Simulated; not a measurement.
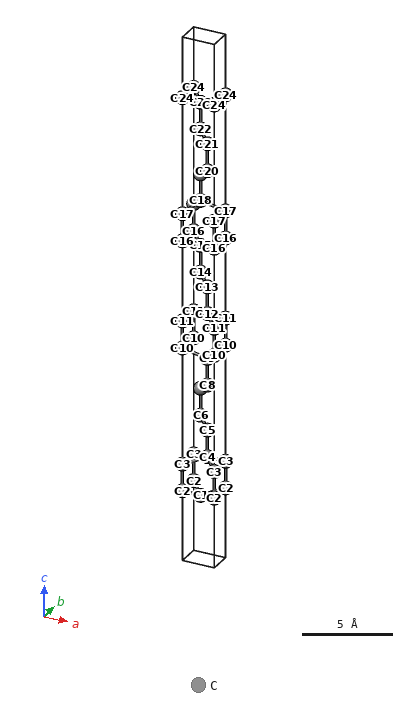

**Figure 1.** The structure as given in the input (ball-and-stick view of the cell of the calculation, with the vacuum cut short, seen slightly off an axis; atoms are numbered from 1 in the order of the input). An atom can appear more than once, as a periodic image. Near neighbours in the periodic cell (some may lie outside the picture): C has 3 C at 1.54 Å; C has 4 C at 1.54 to 1.56 Å.

Run report: C, single-point calculation (part 1 of 2)

The run: single-point calculation of C (slab, 24 atoms in the cell). Method and program: DFT PBEsol, scalar-relativistic, plane waves, PAW, no spin polarisation.

The structure derives from an entry of the Crystallography Open Database. It belongs to a series of runs on one base structure; here: (0 0 1) slab cut from the bulk. Figures and captions count atoms from 1; the log counts them from 0 in places.

## The input
```yaml
crystal:
  lattice:
    - [2.5068463376, 0.0, 0.0]
    - [-1.2534231688, 2.1709926118, 0.0]
    - [0.0, 0.0, 38.2014525513]
  atoms:
    - { symbol: C, position: [0.3333333333, 0.6666666667, 0.1963276132] }
    - { symbol: C, position: [0.0, 0.0, 0.2098602934] }
    - { symbol: C, position: [0.0, 0.0, 0.2501069766] }
    - { symbol: C, position: [0.6666666667, 0.3333333333, 0.2635579325] }
    - { symbol: C, position: [0.6666666667, 0.3333333333, 0.3038046157] }
    - { symbol: C, position: [0.3333333333, 0.6666666667, 0.3173372959] }
    - { symbol: C, position: [0.3333333333, 0.6666666667, 0.3582143768] }
    - { symbol: C, position: [0.6666666667, 0.3333333333, 0.3717513278] }
    - { symbol: C, position: [0.6666666667, 0.3333333333, 0.4119708084] }
    - { symbol: C, position: [0.0, 0.0, 0.4255077595] }
    - { symbol: C, position: [0.0, 0.0, 0.4663848404] }
    - { symbol: C, position: [0.6666666667, 0.3333333333, 0.4799175206] }
    - { symbol: C, position: [0.6666666667, 0.3333333333, 0.5201642038] }
    - { symbol: C, position: [0.3333333333, 0.6666666667, 0.5336151596] }
    - { symbol: C, position: [0.3333333333, 0.6666666667, 0.5738618429] }
    - { symbol: C, position: [0.0, 0.0, 0.5873945231] }
    - { symbol: C, position: [0.0, 0.0, 0.6282716039] }
    - { symbol: C, position: [0.3333333333, 0.6666666667, 0.641808555] }
    - { symbol: C, position: [0.3333333333, 0.6666666667, 0.6820280356] }
    - { symbol: C, position: [0.6666666667, 0.3333333333, 0.6955649867] }
    - { symbol: C, position: [0.6666666667, 0.3333333333, 0.7364420675] }
    - { symbol: C, position: [0.3333333333, 0.6666666667, 0.7499747477] }
    - { symbol: C, position: [0.3333333333, 0.6666666667, 0.7902214309] }
    - { symbol: C, position: [0.0, 0.0, 0.8036723868] }
basis:
  ecutwfc: 420
kpoints:
  mp_grid: { grid: [12, 12, 1] }
hamiltonian:
  xc: pbesol
scf:
  occupations: { method: gaussian, width: 0.05 }
output:
  forces: true
  stress: true
  eigenvalues: true
  write_density: true
  write_potential: true
  elf: true
  volumetric_format: npy
efield:
  axis: 3
  dipole_correction: true
  ramp_width: 0.04
```

Hardware: 2 threads of Arm Neoverse V1, 24 GiB of memory available, shared host.

Launch command:
```bash
dft run input.yaml --threads 2 --pin off --max-ram 5120MiB --backend cpu --events-out ev --progress --plain --runs-dir out
```

## The program's output
```
Engine: dft, aarch64-unknown-linux-gnu
Pseudopotentials: kind: paw
Pseudopotential: C, paw, valence charge 4, recommended cutoff 420 eV (normal), C.paw
Functional definition: PBEsol
  exchange = pbesol_x
  correlation = pbesol_c
Crystal: 24 atoms, lattice volume = 207.905 Å³
Basis set: ecut = 420 eV, 4057 PW (Γ), exchange–correlation on 36×36×512 points (8 copies of the dense FFT grid, shifted against one another)
Bands: 72, of which v1, the nominal top of the filled ones, is band 48 counted from 1 (47 counted from 0)
Symmetry: 6 space group operations
Space group: P3m1 (ITA 156), of the structure as read, at distance tolerance 5.9e-5 Å
k-points: 19 of 144 (time reversal used)
Non-local potential: C, projectors of the file, l = 0: 2, l = 1: 2, l = 2: 1
PAW form: soft (Blöchl's): semilocal exchange-correlation on the pseudo side does not see the compensation charge
PAW frozen core: C, regenerated for the run's functional, and the local potential with it (the file was generated under x = pbe(κ = 0.804, μ = 0.2195149727645171), c = pbe(β = 0.06672455060314922))
PAW one-centre angular grid: C, 110 points (default); XC on 64 Gauss nodes
Initial density: superposition of atomic densities (neutral atoms: chi_scale 0, normalization atom), corrected by the library's trained network
Initial wavefunctions: pseudopotential atomic-orbital guess
Functional: x = pbesol(κ = 0.804, μ = 0.12345679012345678), c = pbesol(β = 0.046)
SCF iter   1: F=—  HF=-5914.797296 eV  |F-HF|=—  |Δ(HF+E_count)|=         —  Δρ=1.74e-2  dr2=9.07e0  ethr=1.77e-3  p=0.001 e·Å  D=8.32e-4 V/Å  ΔV_dip=-0.03 eV  dr2_dipole=1.37e1  V_vac-E_F(+/−)=6.44/6.47 eV  ⟨swp⟩=9.5  Hψ=7889  notcnv=0  defer=273
efield: sawtooth ramp at fractional position 0.9800 (placed from the atoms, in the widest stretch of the axis that holds none; the zero of the levels goes with the place), width 0.0400; the density the first Hamiltonian is built on has a dipole p = 0.001 e·Å; the dipole correction subtracts the counter field D = 8.32e-4 V/Å, which shifts the + side's vacuum level by -0.03 eV against the − side's; the planar-averaged density in the ramp window peaks in size at 1.0e-4 e/Å³
preconditioner: auto → LDOS  [metal: Δε(μ)=0.006 eV  Ē_g=16.602 eV  σ=0.050 eV  W_gap=0.07  n_scr=28 (ndim 8)  ℏωp=25.2 eV  f_vac=0.317  D(μ)=12.18/eV (n_scr^D=152)  β→1.0]
SCF iter   2: F=—  HF=-5914.716808 eV  |F-HF|=—  |Δ(HF+E_count)|=   8.05e-2  Δρ=9.55e-3  dr2=1.33e0  ethr=1.77e-3  p=-0.002 e·Å  D=-2.14e-3 V/Å  ΔV_dip=0.08 eV  dr2_dipole=1.19e0  V_vac-E_F(+/−)=6.16/6.08 eV  ⟨swp⟩=2.4  Hψ=1690  notcnv=0  defer=330
SCF iter   3: F=—  HF=-5914.901934 eV  |F-HF|=—  |Δ(HF+E_count)|=   1.85e-1  Δρ=1.30e-2  dr2=6.99e0  ethr=1.39e-3  p=-0.000 e·Å  D=-1.63e-4 V/Å  ΔV_dip=0.01 eV  dr2_dipole=2.10e-1  V_vac-E_F(+/−)=5.89/5.88 eV  ⟨swp⟩=3.6  Hψ=2343  notcnv=0  defer=336  recentre
SCF iter   4: F=—  HF=-5914.681919 eV  |F-HF|=—  |Δ(HF+E_count)|=   2.20e-1  Δρ=7.46e-3  dr2=5.10e-1  ethr=1.39e-3  p=-0.002 e·Å  D=-1.39e-3 V/Å  ΔV_dip=0.05 eV  dr2_dipole=1.73e-1  V_vac-E_F(+/−)=6.00/5.95 eV  ⟨swp⟩=2.3  Hψ=1913  notcnv=0  defer=322
SCF iter   5: F=—  HF=-5914.679034 eV  |F-HF|=—  |Δ(HF+E_count)|=   2.89e-3  Δρ=5.97e-3  dr2=3.31e-1  ethr=5.31e-4  p=-0.001 e·Å  D=-6.32e-4 V/Å  ΔV_dip=0.02 eV  dr2_dipole=9.49e-3  V_vac-E_F(+/−)=5.62/5.59 eV  ⟨swp⟩=2.5  Hψ=1891  notcnv=0  defer=343
SCF iter   6: F=—  HF=-5914.657002 eV  |F-HF|=—  |Δ(HF+E_count)|=   2.20e-2  Δρ=3.78e-3  dr2=1.86e-1  ethr=3.44e-4  p=-0.000 e·Å  D=-3.04e-4 V/Å  ΔV_dip=0.01 eV  dr2_dipole=1.15e-3  V_vac-E_F(+/−)=5.38/5.37 eV  ⟨swp⟩=3.0  Hψ=1707  notcnv=0  defer=339
SCF iter   7: F=—  HF=-5914.654487 eV  |F-HF|=—  |Δ(HF+E_count)|=   2.51e-3  Δρ=2.83e-3  dr2=1.55e-1  ethr=1.93e-4  p=-0.000 e·Å  D=-2.01e-4 V/Å  ΔV_dip=0.01 eV  dr2_dipole=1.52e-2  V_vac-E_F(+/−)=5.29/5.28 eV  ⟨swp⟩=2.3  Hψ=1310  notcnv=0  defer=339
SCF iter   8: F=—  HF=-5914.647238 eV  |F-HF|=—  |Δ(HF+E_count)|=   7.25e-3  Δρ=1.93e-3  dr2=9.80e-2  ethr=1.62e-4  p=-0.000 e·Å  D=-3.23e-5 V/Å  ΔV_dip=0.00 eV  dr2_dipole=5.45e-3  V_vac-E_F(+/−)=5.24/5.24 eV  ⟨swp⟩=2.1  Hψ=1208  notcnv=0  defer=339
SCF iter   9: F=—  HF=-5914.640710 eV  |F-HF|=—  |Δ(HF+E_count)|=   6.53e-3  Δρ=1.13e-3  dr2=4.23e-2  ethr=1.02e-4  p=0.000 e·Å  D=7.55e-6 V/Å  ΔV_dip=-0.00 eV  dr2_dipole=6.62e-4  V_vac-E_F(+/−)=5.24/5.24 eV  ⟨swp⟩=2.0  Hψ=1591  notcnv=0  defer=334
SCF iter  10: F=—  HF=-5914.637724 eV  |F-HF|=—  |Δ(HF+E_count)|=   2.99e-3  Δρ=9.42e-4  dr2=3.45e-2  ethr=4.40e-5  p=0.000 e·Å  D=1.98e-4 V/Å  ΔV_dip=-0.01 eV  dr2_dipole=3.60e-2  V_vac-E_F(+/−)=5.34/5.34 eV  ⟨swp⟩=2.4  Hψ=1288  notcnv=0  defer=327
SCF iter  11: F=—  HF=-5914.637141 eV  |F-HF|=—  |Δ(HF+E_count)|=   5.83e-4  Δρ=6.26e-4  dr2=5.25e-3  ethr=3.59e-5  p=0.000 e·Å  D=1.89e-4 V/Å  ΔV_dip=-0.01 eV  dr2_dipole=2.90e-3  V_vac-E_F(+/−)=5.44/5.45 eV  ⟨swp⟩=2.6  Hψ=1387  notcnv=0  defer=328
SCF iter  12: F=—  HF=-5914.637353 eV  |F-HF|=—  |Δ(HF+E_count)|=   2.12e-4  Δρ=4.80e-4  dr2=8.20e-4  ethr=5.47e-6  p=0.000 e·Å  D=2.92e-4 V/Å  ΔV_dip=-0.01 eV  dr2_dipole=5.00e-5  V_vac-E_F(+/−)=5.51/5.52 eV  ⟨swp⟩=2.1  Hψ=1646  notcnv=0  defer=330
SCF iter  13: F=—  HF=-5914.637552 eV  |F-HF|=—  |Δ(HF+E_count)|=   1.99e-4  Δρ=2.50e-4  dr2=2.47e-4  ethr=8.55e-7  p=0.000 e·Å  D=3.80e-4 V/Å  ΔV_dip=-0.01 eV  dr2_dipole=5.11e-6  V_vac-E_F(+/−)=5.57/5.59 eV  ⟨swp⟩=2.8  Hψ=1748  notcnv=0  defer=330
SCF iter  14: F=—  HF=-5914.637536 eV  |F-HF|=—  |Δ(HF+E_count)|=   1.59e-5  Δρ=1.62e-4  dr2=1.75e-4  ethr=2.57e-7  p=0.000 e·Å  D=3.99e-4 V/Å  ΔV_dip=-0.02 eV  dr2_dipole=5.42e-5  V_vac-E_F(+/−)=5.59/5.61 eV  ⟨swp⟩=2.3  Hψ=1758  notcnv=0  defer=330
SCF iter  15: F=—  HF=-5914.637526 eV  |F-HF|=—  |Δ(HF+E_count)|=   1.09e-5  Δρ=1.15e-4  dr2=9.26e-5  ethr=1.82e-7  p=0.000 e·Å  D=4.12e-4 V/Å  ΔV_dip=-0.02 eV  dr2_dipole=5.23e-5  V_vac-E_F(+/−)=5.60/5.61 eV  ⟨swp⟩=1.9  Hψ=1263  notcnv=0  defer=330
SCF iter  16: F=—  HF=-5914.637638 eV  |F-HF|=—  |Δ(HF+E_count)|=   1.12e-4  Δρ=8.24e-5  dr2=4.91e-5  ethr=9.65e-8  p=0.000 e·Å  D=4.19e-4 V/Å  ΔV_dip=-0.02 eV  dr2_dipole=1.37e-5  V_vac-E_F(+/−)=5.60/5.61 eV  ⟨swp⟩=1.8  Hψ=1621  notcnv=0  defer=331
SCF iter  17: F=—  HF=-5914.637638 eV  |F-HF|=—  |Δ(HF+E_count)|=   6.32e-8  Δρ=6.31e-5  dr2=2.60e-5  ethr=5.11e-8  p=0.000 e·Å  D=4.17e-4 V/Å  ΔV_dip=-0.02 eV  dr2_dipole=1.81e-7  V_vac-E_F(+/−)=5.60/5.61 eV  ⟨swp⟩=2.2  Hψ=1273  notcnv=0  defer=331
SCF iter  18: F=—  HF=-5914.637638 eV  |F-HF|=—  |Δ(HF+E_count)|=   1.64e-7  Δρ=5.10e-5  dr2=1.94e-5  ethr=2.71e-8  p=0.000 e·Å  D=4.01e-4 V/Å  ΔV_dip=-0.02 eV  dr2_dipole=6.21e-7  V_vac-E_F(+/−)=5.60/5.61 eV  ⟨swp⟩=1.4  Hψ=1183  notcnv=0  defer=331
SCF iter  19: F=—  HF=-5914.637637 eV  |F-HF|=—  |Δ(HF+E_count)|=   7.26e-7  Δρ=3.99e-5  dr2=1.39e-5  ethr=2.02e-8  p=0.000 e·Å  D=3.75e-4 V/Å  ΔV_dip=-0.01 eV  dr2_dipole=2.38e-6  V_vac-E_F(+/−)=5.60/5.61 eV  ⟨swp⟩=2.3  Hψ=1425  notcnv=0  defer=331
SCF iter  20: F=—  HF=-5914.637637 eV  |F-HF|=—  |Δ(HF+E_count)|=   3.52e-7  Δρ=3.23e-5  dr2=1.01e-5  ethr=1.45e-8  p=0.000 e·Å  D=3.49e-4 V/Å  ΔV_dip=-0.01 eV  dr2_dipole=3.16e-6  V_vac-E_F(+/−)=5.60/5.61 eV  ⟨swp⟩=2.0  Hψ=1373  notcnv=0  defer=331
SCF iter  21: F=—  HF=-5914.637636 eV  |F-HF|=—  |Δ(HF+E_count)|=   5.03e-7  Δρ=2.86e-5  dr2=6.25e-6  ethr=1.05e-8  p=0.000 e·Å  D=3.23e-4 V/Å  ΔV_dip=-0.01 eV  dr2_dipole=2.99e-6  V_vac-E_F(+/−)=5.60/5.61 eV  ⟨swp⟩=1.9  Hψ=1358  notcnv=0  defer=331
SCF iter  22: F=—  HF=-5914.637636 eV  |F-HF|=—  |Δ(HF+E_count)|=   1.28e-8  Δρ=2.51e-5  dr2=4.28e-6  ethr=6.51e-9  p=0.000 e·Å  D=2.98e-4 V/Å  ΔV_dip=-0.01 eV  dr2_dipole=2.62e-6  V_vac-E_F(+/−)=5.60/5.61 eV  ⟨swp⟩=2.0  Hψ=1337  notcnv=0  defer=331
SCF iter  23: F=—  HF=-5914.637636 eV  |F-HF|=—  |Δ(HF+E_count)|=   3.19e-7  Δρ=2.23e-5  dr2=3.01e-6  ethr=4.46e-9  p=0.000 e·Å  D=2.82e-4 V/Å  ΔV_dip=-0.01 eV  dr2_dipole=1.28e-6  V_vac-E_F(+/−)=5.60/5.61 eV  ⟨swp⟩=1.4  Hψ=1103  notcnv=0  defer=331
SCF iter  24: F=—  HF=-5914.637636 eV  |F-HF|=—  |Δ(HF+E_count)|=   7.24e-8  Δρ=1.84e-5  dr2=2.15e-6  ethr=3.14e-9  p=0.000 e·Å  D=2.65e-4 V/Å  ΔV_dip=-0.01 eV  dr2_dipole=7.89e-7  V_vac-E_F(+/−)=5.60/5.61 eV  ⟨swp⟩=1.9  Hψ=1158  notcnv=0  defer=331
SCF iter  25: F=—  HF=-5914.637636 eV  |F-HF|=—  |Δ(HF+E_count)|=   5.46e-8  Δρ=1.26e-5  dr2=1.52e-6  ethr=2.24e-9  p=0.000 e·Å  D=2.52e-4 V/Å  ΔV_dip=-0.01 eV  dr2_dipole=9.77e-7  V_vac-E_F(+/−)=5.60/5.61 eV  ⟨swp⟩=2.2  Hψ=1299  notcnv=0  defer=331
SCF iter  26: F=—  HF=-5914.637636 eV  |F-HF|=—  |Δ(HF+E_count)|=   3.05e-8  Δρ=8.56e-6  dr2=9.82e-7  ethr=1.59e-9  p=0.000 e·Å  D=2.44e-4 V/Å  ΔV_dip=-0.01 eV  dr2_dipole=7.27e-7  V_vac-E_F(+/−)=5.60/5.61 eV  ⟨swp⟩=1.6  Hψ=1104  notcnv=0  defer=331
SCF iter  27: F=—  HF=-5914.637636 eV  |F-HF|=—  |Δ(HF+E_count)|=   2.22e-7  Δρ=4.60e-6  dr2=4.72e-7  ethr=1.02e-9  p=0.000 e·Å  D=2.33e-4 V/Å  ΔV_dip=-0.01 eV  dr2_dipole=2.60e-7  V_vac-E_F(+/−)=5.60/5.61 eV  ⟨swp⟩=1.7  Hψ=1098  notcnv=0  defer=331
SCF iter  28: F=-5914.637636 eV  HF=-5914.637636 eV  |F-HF|=3.64e-8  |Δ(HF+E_count)|=   7.38e-8  Δρ=2.72e-6  dr2=8.37e-8  ethr=1.04e-10  p=0.000 e·Å  D=2.27e-4 V/Å  ΔV_dip=-0.01 eV  dr2_dipole=1.65e-9  V_vac-E_F(+/−)=5.60/5.61 eV  ⟨swp⟩=35.4  Hψ=17014  notcnv=0
SCF 1 converged in 28 iterations: F = -5914.637636 eV  dr2 = 8.37e-8
  greatest PAW one-centre occupation: 0.658 electrons in one spin orbital (limit 2), on the C atom at site 23 (counted from 0), in its partial waves of l = 0
```

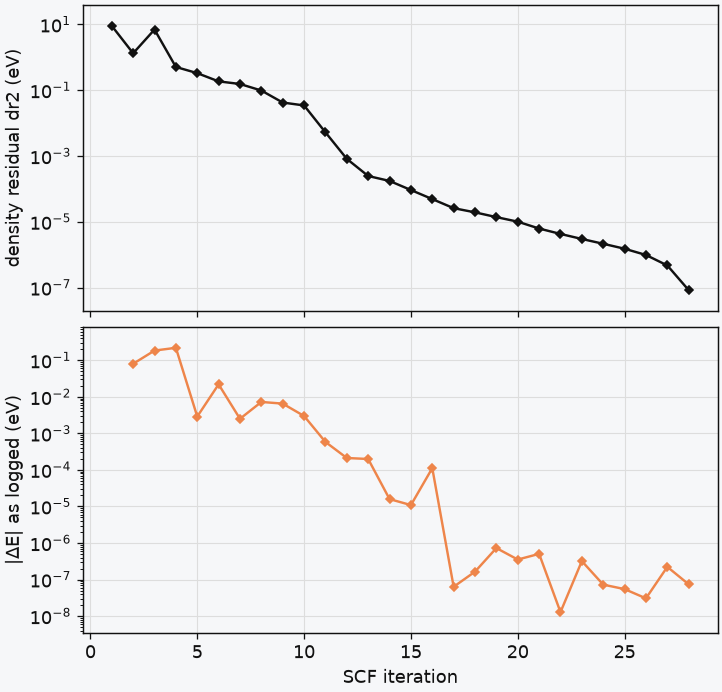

**Figure 2.** Convergence of the self-consistent field: density residual dr2 and size of the energy change against the SCF iteration. The residual comes down, with one marked jump up, by a factor of about 5, at step 3.

The PBEsol single point behind this (24 atoms in its input) took 43 s on 2 threads of Arm Neoverse V1. The machine was shared with other jobs. The program was a development build.
